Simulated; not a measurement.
# The band structure of MoSe₂, by element

Two layers of MoSe₂, with a = 3.288 Å in the plane. Computed with PBE and spin–orbit coupling (a plane-wave cutoff of 300 eV and 12 × 12 × 1 k-points). The size of the dots shows how much of each state lies on each element, as shares of the weight projected on atoms.

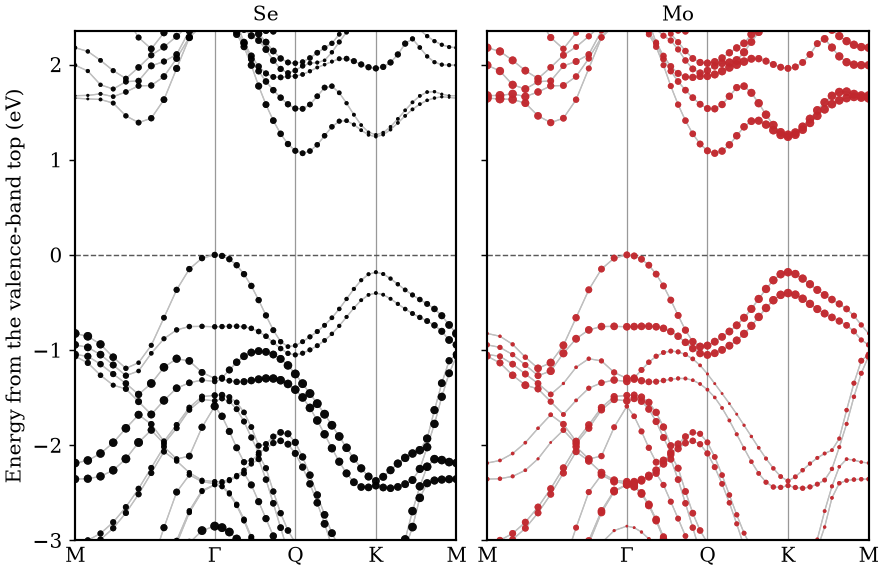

At the valence-band top, at Γ, 55 % of the weight lies on Mo and 45 % on Se. At the conduction-band bottom, between Q and K (about 9 % of the way from Q), 61 % of the weight lies on Mo and 39 % on Se. On the lines shown, the highest filled state is at Γ, the lowest empty one between Q and K (about 9 % of the way from Q). The gap between them is 1.07 eV and indirect; the smallest vertical gap is 1.42 eV, at K. Gaps from PBE tend to fall short of measured ones, often by a third or more.

The run (SCF and bands, PBE+D3(BJ), spin-orbit, MoSe2, 6 atoms, k-mesh 12×12×1, cutoff 300 eV) took 63 s on 4 threads of AMD EPYC 7B13 (Zen 3), shared host.
